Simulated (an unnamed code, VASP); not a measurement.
# AlP in two plane-wave programs, part 2 of 2

Wanted: the spread between two codes on one cell, functional and k mesh.

VASP 6.6.1 and the unnamed code.

So far: Set-up; VASP: band structure, HSE06; the unnamed code: band structure, HSE06.

### 4. Side by side

Known differences besides the PAW data sets themselves: exact exchange at q = 0 is treated differently, which shows on coarse meshes; VASP keeps PBE cores, the unnamed code makes them for the functional; the cutoff is 420 eV in the unnamed code and 350 eV in VASP; VASP takes a coarser grid for exact exchange (PRECFOCK = Fast). Total energies have different zeros and are not compared.

Both answers:

```tsv
quantity	unnamed code	VASP	difference
gap over the path points (eV)	2.299	2.301	-0.002
```

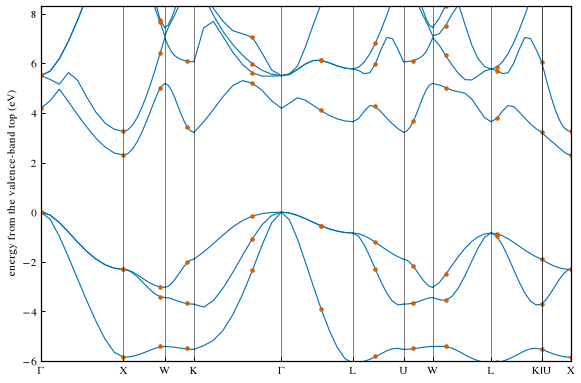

Bands from VASP (lines) and levels from the unnamed code (dots). Dots without a line are higher empty bands that the VASP plot leaves out.

Levels at points of the path, from each program's valence-band top (eV; 3 filled, then empty):

```tsv
k (reciprocal lattice)	unnamed code	VASP
0.000 0.000 0.000	0.00 0.00 0.00 4.21 5.52 5.52	0.00 0.00 0.00 4.19 5.50 5.50
0.500 0.000 0.500	-5.82 -2.30 -2.30 2.30 3.27 12.42	-5.84 -2.31 -2.31 2.30 3.25 12.44
0.500 0.222 0.722	-5.40 -3.40 -3.00 4.99 6.41 7.64	-5.43 -3.41 -3.01 5.01 6.41 7.65
0.403 0.347 0.750	-5.49 -3.68 -2.02 3.42 6.08 9.16	-5.52 -3.69 -2.03 3.42 6.08 9.18
0.125 0.125 0.250	-2.34 -1.07 -0.16 5.22 5.62 5.99	-2.35 -1.07 -0.16 5.20 5.62 5.98
0.278 0.278 0.278	-3.89 -0.55 -0.55 4.11 6.12 6.12	-3.91 -0.55 -0.55 4.09 6.12 6.12
0.556 0.389 0.556	-5.80 -2.29 -1.21 4.26 5.98 6.80	-5.82 -2.30 -1.21 4.25 5.98 6.81
0.583 0.250 0.667	-5.47 -3.65 -2.17 3.66 6.11 8.84	-5.50 -3.66 -2.18 3.66 6.11 8.85
0.500 0.306 0.694	-5.39 -3.55 -2.50 5.00 6.32 7.52	-5.42 -3.55 -2.51 5.01 6.31 7.52
0.486 0.486 0.528	-6.04 -0.96 -0.86 3.79 5.70 5.84	-6.06 -0.97 -0.87 3.77 5.71 5.84
```

Among the levels compared (up to four filled and three empty ones at each point), filled levels agree within 32 meV and empty ones within 24 meV.

### 5. VASP: band structure, PBE0

Levels along a path test the potential and the projectors away from the mesh points.

Input file INCAR:

```
SYSTEM = AlP
PREC = Accurate
ENCUT = 350
EDIFF = 1E-06
NELM = 100
ISMEAR = 0
SIGMA = 0.03
LREAL = .FALSE.
ALGO = Normal
LHFCALC = .TRUE.
AEXX = 0.25
GGA = PE
LASPH = .TRUE.
NBANDS = 10
PRECFOCK = Fast
HFRCUT = -1
LORBIT = 11
LWAVE = .FALSE.
LCHARG = .FALSE.
KPAR = 8
```

Input file POSCAR:

```
AlP
1.0
    0.0000000000      2.7364837130      2.7364837130
    2.7364837130      0.0000000000      2.7364837130
    2.7364837130      2.7364837130      0.0000000000
P Al
1 1
Direct
    0.2500000000      0.2500000000      0.2500000000
    0.0000000000      0.0000000000      0.0000000000
```

Input file KPOINTS:

```
Automatic mesh
0
Gamma
5 5 5
0 0 0
```

Input file KPOINTS_OPT:

```
Line mode
10
Line-mode
Reciprocal
  0.00000000   0.00000000   0.00000000 GAMMA
  0.50000000   0.00000000   0.50000000 X

  0.50000000   0.00000000   0.50000000 X
  0.50000000   0.25000000   0.75000000 W

  0.50000000   0.25000000   0.75000000 W
  0.37500000   0.37500000   0.75000000 K

  0.37500000   0.37500000   0.75000000 K
  0.00000000   0.00000000   0.00000000 GAMMA

  0.00000000   0.00000000   0.00000000 GAMMA
  0.50000000   0.50000000   0.50000000 L

  0.50000000   0.50000000   0.50000000 L
  0.62500000   0.25000000   0.62500000 U

  0.62500000   0.25000000   0.62500000 U
  0.50000000   0.25000000   0.75000000 W

  0.50000000   0.25000000   0.75000000 W
  0.50000000   0.50000000   0.50000000 L

  0.50000000   0.50000000   0.50000000 L
  0.37500000   0.37500000   0.75000000 K

  0.62500000   0.25000000   0.62500000 U
  0.50000000   0.00000000   0.50000000 X
```

Potentials, in the order of the species: P and Al (PBE family, release 64).

Run with:

```bash
> mpirun -np 8 vasp_std
```

Numbers of over 12 decimals in the logs are rounded to 6 here.

The log of the run:

```text
[banner, memory and clock lines left out]
running    8 mpi-ranks, on    1 nodes
[...]
[... a notice as in an earlier step ...]

 LDA part: xc-table for (Slater+PW92), standard interpolation
 found WAVECAR, reading the header
 POSCAR, INCAR and KPOINTS ok, starting setup
[...]
HFRCUT set to (new)   10.694078
 reading WAVECAR
 the WAVECAR file was read successfully
 initial charge from wavefunction
 entering main loop
       N       E                     dE             d eps       ncg     rms          rms(c)
DAV:   1    -0.128713375309E+02   -0.12871E+02   -0.10960E+00   256   0.596E+00    0.963E+00
DAV:   2    -0.128801592120E+02   -0.88217E-02   -0.17913E-02   230   0.813E-01    0.663E+00
DAV:   3    -0.128786211963E+02    0.15380E-02   -0.10914E-03   228   0.211E-01    0.400E+00
DAV:   4    -0.128780297363E+02    0.59146E-03   -0.32584E-04   216   0.976E-02    0.238E+00
[...]
DAV:   8    -0.128777374035E+02    0.77341E-05   -0.25843E-06   204   0.106E-02    0.279E-01
DAV:   9    -0.128777350000E+02    0.24034E-05   -0.91496E-07   126   0.651E-03    0.162E-01
DAV:  10    -0.128777343159E+02    0.68415E-06   -0.44475E-07   114   0.476E-03
   1 F= -.12877734E+02 E0= -.12877734E+02  d E =-.282065E-16
 Start KPOINTS_OPT (optional k-point list driver)
k-point batch [1-10\100]
       N       E                     dE             ncg
DAV:   1     0.191290461419E+03   -0.10641E+04      200
DAV:   2    -0.355013406025E+02   -0.22679E+03      238
DAV:   3    -0.511056313714E+02   -0.15604E+02      270
DAV:   4    -0.512730599593E+02   -0.16743E+00      264
DAV:   5    -0.512749357669E+02   -0.18758E-02      250
DAV:   6    -0.512749588108E+02   -0.23044E-04      258
DAV:   7    -0.512749596429E+02   -0.83211E-06      258
[...]
k-point batch [91-100\100]
       N       E                     dE             ncg
DAV:   1     0.297151034248E+02   -0.25423E+04      216
DAV:   2    -0.122443621346E+03   -0.15216E+03      260
DAV:   3    -0.128476034710E+03   -0.60324E+01      282
DAV:   4    -0.128552149124E+03   -0.76114E-01      306
DAV:   5    -0.128552769980E+03   -0.62086E-03      306
DAV:   6    -0.128552773141E+03   -0.31611E-05      296
DAV:   7    -0.128552773163E+03   -0.21673E-07      272
```

Parts of OUTCAR (step 5):

```text
 POSITION                                       TOTAL-FORCE (eV/Angst)
 -----------------------------------------------------------------------------------
      1.36824      1.36824      1.36824         0.000000     -0.000000      0.000000
      0.00000      0.00000      0.00000        -0.000000      0.000000     -0.000000
 -----------------------------------------------------------------------------------
    total drift:                               -0.000002     -0.000002     -0.000002

  FREE ENERGIE OF THE ION-ELECTRON SYSTEM (eV)
  ---------------------------------------------------
  free  energy   TOTEN  =       -12.8777343159 eV

  energy  without entropy=      -12.8777343159  energy(sigma->0) =      -12.87773432

[... 2 parts as in an earlier step ...]

[... 1 further part left out ...]
[key lines of the parts left out:]
E-fermi :   3.8421
```

### 6. The unnamed code: band structure, PBE0

The same cell, functional, mesh and smearing now go to the unnamed code, which takes its cutoff from its data sets.

Input file input.yaml:

```yaml
crystal:
  lattice:
    - [0.0, 2.736483713, 2.736483713]
    - [2.736483713, 0.0, 2.736483713]
    - [2.736483713, 2.736483713, 0.0]
  atoms:
    - { symbol: P, position: [0.25, 0.25, 0.25] }
    - { symbol: Al, position: [0.0, 0.0, 0.0] }
hamiltonian:
  xc: pbe0
  pseudopotentials: { kind: paw }
kpoints:
  mp_grid: { grid: [5, 5, 5] }
  band_path:
    path:
      - [0.0, 0.0, 0.0]
      - [0.5, 0.0, 0.5]
      - [0.5, 0.22222, 0.72222]
      - [0.40278, 0.34722, 0.75]
      - [0.125, 0.125, 0.25]
      - [0.27778, 0.27778, 0.27778]
      - [0.55556, 0.38889, 0.55556]
      - [0.58333, 0.25, 0.66667]
      - [0.5, 0.30556, 0.69444]
      - [0.48611, 0.48611, 0.52778]
      - [0.625, 0.25, 0.625]
      - [0.5, 0.0, 0.5]
    npoints: 1
scf:
  occupations: { method: gaussian, width: 0.03 }
  n_extra_bands: 7
output:
  forces: true
  stress: true
  eigenvalues: true
```

Run with:

```bash
> dft run input.yaml --threads 4 --pin off --max-ram 9216MiB --backend cpu --events-out ev --progress --plain --runs-dir out
```

The log of the run:

```text
[...]
Crystal: 2 atoms, lattice volume = 40.983 Å³
Basis set: ecut = 420 eV, 821 PW (Γ), exchange–correlation on 54×54×54 points (8 copies of the dense FFT grid, shifted against one another)
Bands: 11, of which v1, the nominal top of the filled ones, is band 4 counted from 1 (3 counted from 0)
Symmetry: 24 space group operations
[...]
k-points: 10 of 125 (time reversal used)
[...]
P = ⅓ Tr σ = 0.1144 GPa (1.144 kbar)
--- Band table (eV; the first three rows and the last of 10) ---
  k-point 0: bands = [-8.6315, 4.1497, 4.1497, 4.1497, 9.0280, 10.3624, 10.3624, 10.3624, ... 3 higher]
  k-point 1: bands = [-8.1577, 1.5354, 3.8005, 3.8005, 9.2421, 10.9314, 10.9314, 12.0489, ... 3 higher]
  k-point 2: bands = [-7.0610, -1.4522, 3.3689, 3.3689, 8.5837, 10.7206, 10.7206, 14.1320, ... 3 higher]
  k-point 9: bands = [-6.2676, -1.1779, 0.7503, 1.7853, 9.6831, 10.9451, 11.5638, 14.6831, ... 3 higher]
[key lines of the parts left out:]
Free energy (F): -1295.772953 eV
Fermi energy:    5.766454 eV
```

Run time: 19 s. Hardware: 4 threads of Arm Neoverse V1, shared host; peak memory 0.62 GiB; 66 s of CPU time.

### 7. Comparison

The two programs side by side:

```tsv
quantity	unnamed code	VASP	difference
gap over the path points (eV)	2.969	2.983	-0.014
```

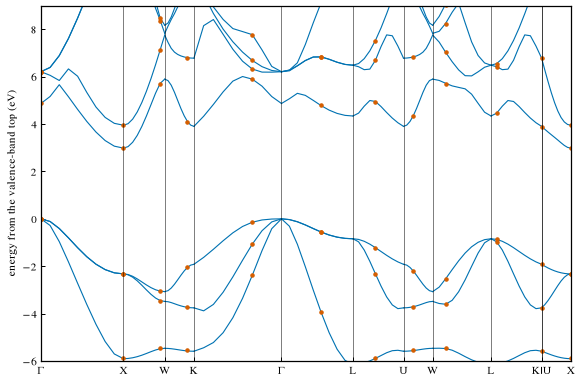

Bands from VASP (lines) and levels from the unnamed code (dots). Dots without a line are higher empty bands that the VASP plot leaves out.

Levels at points of the path, from each program's valence-band top (eV; 3 filled, then empty):

```tsv
k (reciprocal lattice)	unnamed code	VASP
0.000 0.000 0.000	0.00 0.00 0.00 4.88 6.21 6.21	0.00 0.00 0.00 4.87 6.21 6.21
0.500 0.000 0.500	-5.88 -2.32 -2.32 2.97 3.95 13.15	-5.90 -2.32 -2.32 2.98 3.95 13.18
0.500 0.222 0.722	-5.46 -3.45 -3.05 5.69 7.12 8.36	-5.48 -3.45 -3.05 5.71 7.13 8.38
0.403 0.347 0.750	-5.55 -3.74 -2.05 4.10 6.79 9.89	-5.57 -3.73 -2.05 4.11 6.80 9.91
0.125 0.125 0.250	-2.38 -1.07 -0.15 5.90 6.32 6.69	-2.38 -1.07 -0.14 5.89 6.32 6.68
0.278 0.278 0.278	-3.95 -0.56 -0.56 4.78 6.82 6.82	-3.95 -0.56 -0.56 4.77 6.83 6.83
0.556 0.389 0.556	-5.87 -2.32 -1.22 4.94 6.68 7.51	-5.89 -2.32 -1.22 4.95 6.69 7.53
0.583 0.250 0.667	-5.54 -3.71 -2.19 4.34 6.82 9.56	-5.56 -3.71 -2.20 4.35 6.83 9.58
0.500 0.306 0.694	-5.45 -3.60 -2.53 5.70 7.02 8.23	-5.47 -3.60 -2.53 5.72 7.02 8.25
0.486 0.486 0.528	-6.11 -0.97 -0.86 4.47 6.40 6.54	-6.12 -0.97 -0.87 4.46 6.42 6.55
```

Among the levels compared (up to four filled and three empty ones at each point), filled levels agree within 23 meV and empty ones within 26 meV.

### 8. Summary of results

- difference in gap over the path points (band structure, HSE06): -0.0025 eV
- difference in gap over the path points (band structure, PBE0): -0.014 eV

The difference in gap over the path points is -0.014 eV (band structure, PBE0), within the 0.08 eV picked in this series as the mark of a large difference. How closely two codes agree says nothing of how well the functional describes the real material.

[Lines on the potential files, build, host, timing and source positions are cut from VASP's logs without a mark.]

[Logs are printed without paths, hosts, clocks, repeated set-up lines and the standing remarks that a program may print on its own settings, such as how far it seeks lower states.]

[Hosts, paths, dates, database ids (printed as entryN), source tags and the programs' standing remarks are cut or masked in the printed files.]
